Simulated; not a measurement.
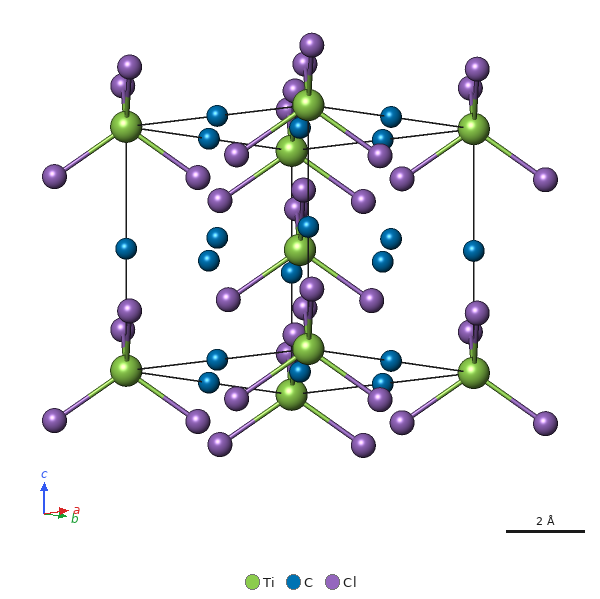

The input geometry (ball-and-stick view of the cell 2 times as large as that of the calculation, set on its symmetry axes, seen at an oblique angle). An atom can appear more than once, as a periodic image.

**Band-structure calculation, with input and output: TiC3Cl4**

System: TiC3Cl4 (I-43m, 8 atoms in the cell).
Method: DFT PBE, scalar-relativistic, plane waves, PAW, no spin polarisation.

The structure was made by a generator, so it may or may not be a known phase.

## The input
```yaml
crystal:
  lattice:
    - [-3.1835480366, 3.1835480366, 3.1835480366]
    - [3.1835480366, -3.1835480366, 3.1835480366]
    - [3.1835480366, 3.1835480366, -3.1835480366]
  atoms:
    - { symbol: Ti, position: [0.0, 0.0, 0.0] }
    - { symbol: C, position: [0.5, 0.0, 0.5] }
    - { symbol: C, position: [0.0, 0.5, 0.5] }
    - { symbol: C, position: [0.5, 0.5, 0.0] }
    - { symbol: Cl, position: [0.5873874817, 0.5873874817, 0.5873874817] }
    - { symbol: Cl, position: [0.0, 0.4126125183, 0.0] }
    - { symbol: Cl, position: [0.4126125183, 0.0, 0.0] }
    - { symbol: Cl, position: [0.0, 0.0, 0.4126125183] }
basis:
  ecutwfc: 420
kpoints:
  mp_grid: { grid: [8, 8, 8] }
  band_path:
    path:
      - [[0.0, 0.0, 0.0], [0.5, -0.5, 0.5], [0.0, 0.0, 0.5], [0.0, 0.0, 0.0], [0.25, 0.25, 0.25], [0.5, -0.5, 0.5]]
      - [[0.25, 0.25, 0.25], [0.0, 0.0, 0.5]]
    npoints: 14
hamiltonian:
  xc: pbe
scf:
  occupations: { method: gaussian, width: 0.1 }
  n_extra_bands: 20
output:
  forces: true
  stress: true
  eigenvalues: true
  populations: true
  dos: { projected: true, de: 0.02, nscf_kmesh: { grid: [10, 10, 10] } }
  bader: true
  write_density: true
  write_potential: true
  elf: true
  volumetric_format: npy
```

Command:
```bash
dft run input.yaml --threads 1 --pin off --max-ram 2560MiB --backend cpu --events-out ev --progress --plain --runs-dir out
```

## What the program printed
```
scf.n_extra_bands = 20 over 26 filled bands (N_el = 52.0): the run solves 46 bands
Engine: dft, x86_64-unknown-linux-gnu
Pseudopotentials: kind: paw
Pseudopotential: Ti, paw, valence charge 12, recommended cutoff 420 eV (normal), Ti.paw
Pseudopotential: C, paw, valence charge 4, recommended cutoff 420 eV (normal), C.paw
Pseudopotential: Cl, paw, valence charge 7, recommended cutoff 420 eV (normal), Cl.paw
Functional definition: PBE
  parameter kappa = 0.804
  parameter beta = 0.06672455060314922
  exchange = pbe_x(kappa = kappa, mu = beta*pi^2/3)
  correlation = pbe_c(beta = beta)
Crystal: 8 atoms, lattice volume = 129.061 Å³
Basis set: ecut = 420 eV, 2491 PW (Γ), exchange–correlation on 80×80×80 points (8 copies of the dense FFT grid, shifted against one another)
Bands: 46, of which v1, the nominal top of the filled ones, is band 26 counted from 1 (25 counted from 0)
Symmetry: 24 space group operations
Space group: I-43m (ITA 217), of the structure as read, at distance tolerance 5.1e-5 Å
k-points: 29 of 512 (time reversal used)
Non-local potential: Ti, projectors of the file, l = 0: 3, l = 1: 2, l = 2: 3, l = 3: 1
Non-local potential: C, projectors of the file, l = 0: 2, l = 1: 2, l = 2: 1
Non-local potential: Cl, projectors of the file, l = 0: 2, l = 1: 2, l = 2: 2
PAW form: soft (Blöchl's): semilocal exchange-correlation on the pseudo side does not see the compensation charge
PAW one-centre angular grid: Ti, 590 points (default); XC on 64 Gauss nodes
PAW one-centre angular grid: C, 110 points (default); XC on 64 Gauss nodes
PAW one-centre angular grid: Cl, 110 points (default); XC on 64 Gauss nodes
Initial density: superposition of atomic densities (neutral atoms: chi_scale 0, normalization atom), corrected by the library's trained network
Initial wavefunctions: pseudopotential atomic-orbital guess
Functional: x = pbe(κ = 0.804, μ = 0.2195149727645171), c = pbe(β = 0.06672455060314922)
SCF iter   1: F=—  HF=-7554.680528 eV  |F-HF|=—  |Δ(HF+E_count)|=         —  Δρ=8.94e-3  dr2=1.08e-1  ethr=1.77e-3  ⟨swp⟩=6.5  Hψ=6383  notcnv=0  defer=74
preconditioner: auto → Kerker (q_TF=auto, 2.345 Å⁻¹)  [metal: Δε(μ)=0.012 eV  Ē_g=11.619 eV  σ=0.100 eV  W_gap=0.06  n_scr=18 (ndim 8)  ℏωp=21.7 eV  f_vac=0.000  D(μ)=8.46/eV (n_scr^D=86)]
SCF iter   2: F=—  HF=-7554.676160 eV  |F-HF|=—  |Δ(HF+E_count)|=   4.37e-3  Δρ=4.59e-3  dr2=2.81e-2  ethr=2.08e-4  ⟨swp⟩=1.0  Hψ=1566  notcnv=0  defer=91
SCF iter   3: F=—  HF=-7554.675153 eV  |F-HF|=—  |Δ(HF+E_count)|=   1.01e-3  Δρ=4.59e-4  dr2=2.56e-4  ethr=5.41e-5  ⟨swp⟩=1.1  Hψ=1055  notcnv=0  defer=91
SCF iter   4: F=—  HF=-7554.675289 eV  |F-HF|=—  |Δ(HF+E_count)|=   1.36e-4  Δρ=1.29e-4  dr2=2.96e-5  ethr=4.93e-7  ⟨swp⟩=2.3  Hψ=1664  notcnv=0  defer=91
SCF iter   5: F=—  HF=-7554.675293 eV  |F-HF|=—  |Δ(HF+E_count)|=   4.13e-6  Δρ=4.36e-5  dr2=5.19e-6  ethr=5.69e-8  ⟨swp⟩=2.4  Hψ=1828  notcnv=0  defer=91
SCF iter   6: F=—  HF=-7554.675293 eV  |F-HF|=—  |Δ(HF+E_count)|=   2.26e-7  Δρ=1.11e-5  dr2=1.43e-7  ethr=9.99e-9  ⟨swp⟩=2.1  Hψ=1735  notcnv=0  defer=92
SCF iter   7: F=-7554.675293 eV  HF=-7554.675293 eV  |F-HF|=1.46e-8  |Δ(HF+E_count)|=   2.48e-8  Δρ=3.40e-6  dr2=2.41e-8  ethr=1.92e-10  ⟨swp⟩=14.3  Hψ=8219  notcnv=0
SCF 1 converged in 7 iterations: F = -7554.675293 eV  dr2 = 2.41e-8
  greatest PAW one-centre occupation: 0.999 electrons in one spin orbital (limit 2), on the Ti atom at site 0 (counted from 0), in its partial waves of l = 0
NSCF: frozen V_eff on 86 k-points
NSCF: frozen V_eff on 47 k-points
SCF converged after 7 iterations
Free energy (F): -7554.675293 eV
Harris-Foulkes:  -7554.675293 eV  (|F-HF|=1.46e-8)
Internal energy: -7554.630859 eV  (E = F + TS)
E sigma→0 (E₀):  -7554.653076 eV
Entropy (-TS):   -0.044434 eV (-5.554 meV/atom)
Fermi energy:    7.180143 eV
--- Per-component energies (eV) ---
  E_band       = -256.140520
  E_kinetic    = 1131.387904
  E_local      = -2160.501867  (includes V_loc(G=0)·N_el)
  E_nonlocal   = 210.617925
  E_hartree    = 749.404892
  E_xc         = -655.238821
  E_vxc        = -768.871530  (∫ρ·V_xc dr)
  E_paw        = -3973.984565  (= ΣΔE_a)
  E_vpaw       = -167.578022  (= ΣTr[D̂ρ^β])
  E_aug_tail   = 0.000489  (compensation charges beyond the density's cutoff)
  E_ewald      = -2856.316817
  E_smearing   = -0.044434  (= −TS)
  E_closure    = 0.000000  (closes the sum)
  Σ components = -7554.675293   (vs F -7554.675293, Δ=0.00e0)
--- Forces (eV/Å), atoms counted from 1 ---
  atom   1  Ti    -0.00000000    -0.00000000     0.00000000
  atom   2  C      0.00000000     0.00000000     0.00000000
  atom   3  C     -0.00000000     0.00000000    -0.00000000
  atom   4  C      0.00000000     0.00000000     0.00000000
  atom   5  Cl    -0.00048234    -0.00048234    -0.00048234
  atom   6  Cl     0.00048234    -0.00048234     0.00048234
  atom   7  Cl    -0.00048234     0.00048234     0.00048234
  atom   8  Cl     0.00048234     0.00048234    -0.00048234
  max |Σ_I F_I| component: 1.26e-16 eV/Å
--- Stress (GPa, compression-positive) ---
        0.005924       0.000000      -0.000000
        0.000000       0.005924      -0.000000
       -0.000000       0.000000       0.005924
  P = ⅓ Tr σ = 0.0059 GPa (0.059 kbar)
--- Band table (eV; the first three rows and the last of 29) ---
  k-point 0: bands = ["-51.0271", "-27.3229", "-27.3229", "-27.3229", "-10.3002", "-9.0185", "-9.0185", "-9.0185", "-1.8490", "-1.8490", "-1.5682", "0.7732", "0.7732", "0.7732", "1.0283", "1.0283", "1.0283", "2.7939", "2.9661", "2.9661", "2.9661", "4.0698", "4.0698", "7.2664", "7.2664", "7.2664", "7.7279", "7.7279", "8.3045", "8.3045", "8.3045", "8.3918", "8.3918", "8.3918", "9.0964", "9.0964", "9.0964", "11.8544", "15.3418", "15.3418", "16.1719", "16.1719", "16.1719", "17.4193", "17.4193", "18.0382"]
  k-point 1: bands = ["-51.0271", "-27.3230", "-27.3229", "-27.3229", "-10.2475", "-9.0542", "-9.0286", "-9.0258", "-1.9869", "-1.8993", "-1.6957", "0.7396", "0.7501", "0.8518", "1.1558", "1.2575", "1.3905", "2.7402", "2.8205", "2.9797", "3.0008", "4.0316", "4.0634", "7.1647", "7.2822", "7.4063", "7.6460", "7.6740", "8.0851", "8.1506", "8.2735", "8.3441", "8.4724", "8.4755", "8.9377", "9.0431", "9.0644", "12.0021", "15.3979", "15.4875", "16.0957", "16.1709", "16.3482", "17.3325", "17.4609", "18.0925"]
  k-point 2: bands = ["-51.0271", "-27.3234", "-27.3231", "-27.3228", "-10.0977", "-9.1662", "-9.0513", "-9.0432", "-2.2446", "-2.0108", "-1.9627", "0.6843", "0.8516", "1.0768", "1.5154", "1.6898", "2.1082", "2.4774", "2.5818", "3.0393", "3.1547", "3.8557", "4.0569", "6.8148", "7.0485", "7.4049", "7.5296", "7.7155", "7.9651", "8.0208", "8.1963", "8.2333", "8.3559", "8.5144", "8.7825", "8.9480", "8.9936", "12.4104", "15.5027", "15.8012", "15.8212", "16.1011", "16.8473", "17.1798", "17.4584", "18.1462"]
  k-point 28: bands = ["-51.0271", "-27.3239", "-27.3239", "-27.3239", "-9.4325", "-9.4325", "-9.4325", "-8.8638", "-3.3290", "-3.3290", "-1.6505", "1.1885", "1.2600", "1.2600", "1.2600", "3.0388", "3.0388", "3.0388", "3.8029", "3.8029", "4.0348", "4.0348", "4.0348", "6.0551", "6.0551", "6.0551", "6.8566", "6.8566", "6.8566", "7.6982", "7.6982", "8.1017", "8.1017", "8.1017", "9.1796", "9.1796", "9.1796", "14.4939", "14.4939", "14.4939", "15.8594", "15.8594", "15.8594", "16.8206", "18.2087", "18.2087"]
--- Löwdin populations: 8 sites ---
  site symbol       q [e]
     0     Ti     11.0785
     1      C      4.2696
     2      C      4.2696
     3      C      4.2696
     4     Cl      6.9563
     5     Cl      6.9563
     6     Cl      6.9563
     7     Cl      6.9563
  spilling = 0.005532 (of n_electrons = 52.000000)
--- Bader charges: 8 sites ---
  site symbol  charge [e]  shift [e]
     0     Ti      1.7443     0.0000
     1      C     -0.0282     0.0000
     2      C     -0.0281     0.0000
     3      C     -0.0282     0.0000
     4     Cl     -0.4150     0.0000
     5     Cl     -0.4150     0.0000
     6     Cl     -0.4150     0.0000
     7     Cl     -0.4150     0.0000
  estimated error of the sums over rays = 3.8e-4 e
```

## File populations.tsv
```
# site	symbol	l	j	q
# orbitals = lowdin
# n_electrons = 52.000000
# spilling = 0.005532
0	Ti	0_3S	-	1.974908
0	Ti	0_4S	-	0.459089
0	Ti	1_3P	-	5.994360
0	Ti	2_3D	-	2.650187
1	C	0_2S	-	1.972011
1	C	1_2P	-	2.297566
2	C	0_2S	-	1.972011
2	C	1_2P	-	2.297566
3	C	0_2S	-	1.972011
3	C	1_2P	-	2.297566
4	Cl	0_3S	-	1.907664
4	Cl	1_3P	-	5.048599
5	Cl	0_3S	-	1.907664
5	Cl	1_3P	-	5.048599
6	Cl	0_3S	-	1.907664
6	Cl	1_3P	-	5.048599
7	Cl	0_3S	-	1.907664
7	Cl	1_3P	-	5.048599
```

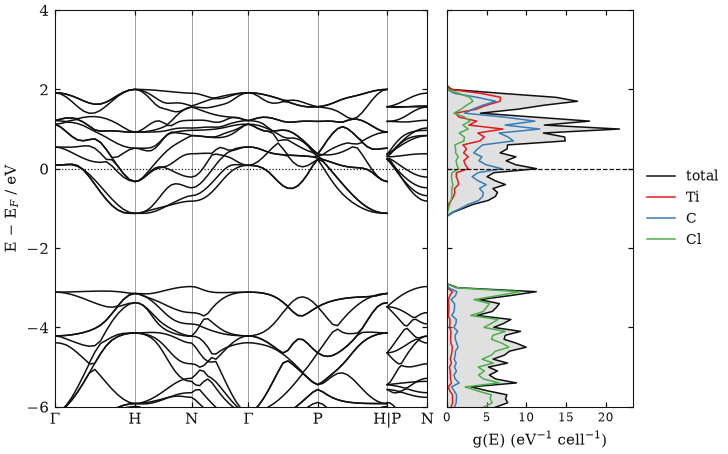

Band structure along Γ–H–N–Γ–P–H|P–N and density of states (projected on Löwdin-orthogonalised atomic shells), with energies from the Fermi level. Bands cross the Fermi level: a metal at this level of theory.

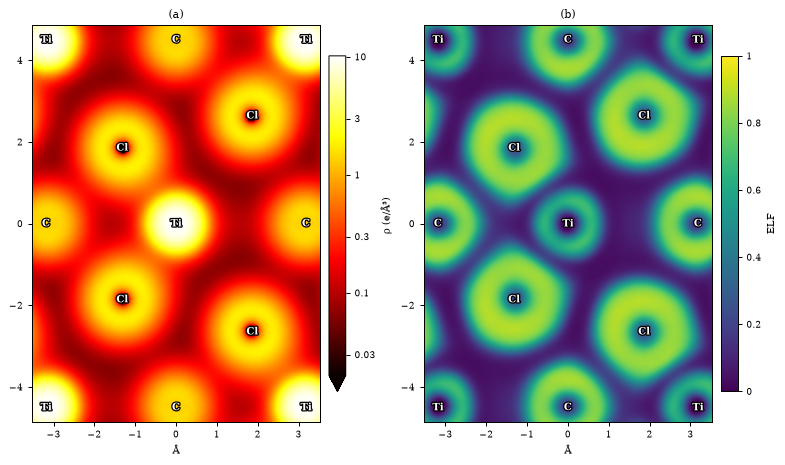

(a) valence pseudo-density; (b) electron localisation function on the (11̄0) plane of the conventional cell. Atoms in the plane: Ti, C and Cl. Ti–Cl (2.28 Å): ρ is about 0.59 e/Å³ halfway; the ELF is about 0.45 at the midpoint; a polar contact without a shared pair, in a metal. Away from the nuclei the density in this plane falls to 0.06 e/Å³ at its lowest. The strong features right at Ti lie inside the PAW spheres (semicore, d or f shells) and say nothing about bonding. The fields are those of the smooth PAW valence density.

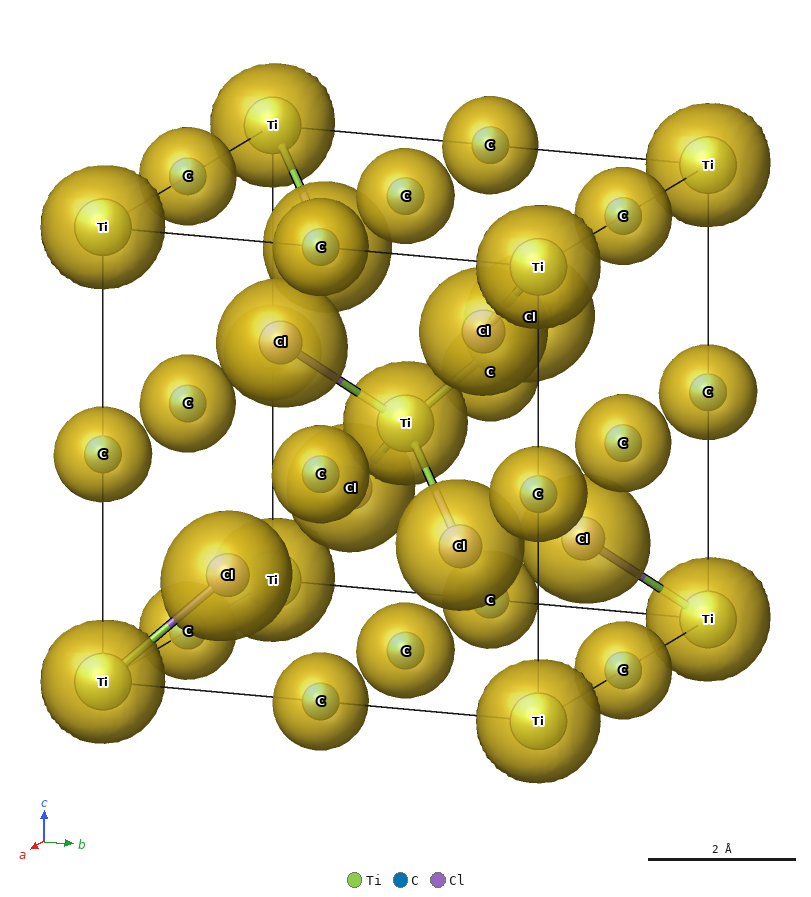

Isosurface of the valence electron density at 0.8 e/Å³ (yellow), seen slightly off an axis. Sticks mark near contacts. The outline is the cell set on symmetry axes. At this value the density breaks into separate islands; it holds about 55 % of the electrons treated as valence (semicore included). It is pinched off along the Ti–Cl (2.28 Å) and C–Cl (2.64 Å) contacts. On the grid the lowest density along these lines, outside the cores, is 0.56 e/Å³ (Ti–Cl, 2.28 Å) and 0.22 e/Å³ (C–Cl, 2.64 Å).

## Key numbers

```tsv
quantity	value
outcome	converged
space group (tolerance 0.01 Å)	I-43m (217)
electrons treated	52
free energy	−7554.6753 eV
Fermi energy	7.180 eV
gap on the k-point mesh	none (metallic)
pressure	0.01 GPa
largest force (length of the vector)	0.001 eV/Å
hardware	1 thread of AMD EPYC (Zen 4), 16 GiB of memory available, shared host
wall time	62 s
peak memory	0.63 GiB
```
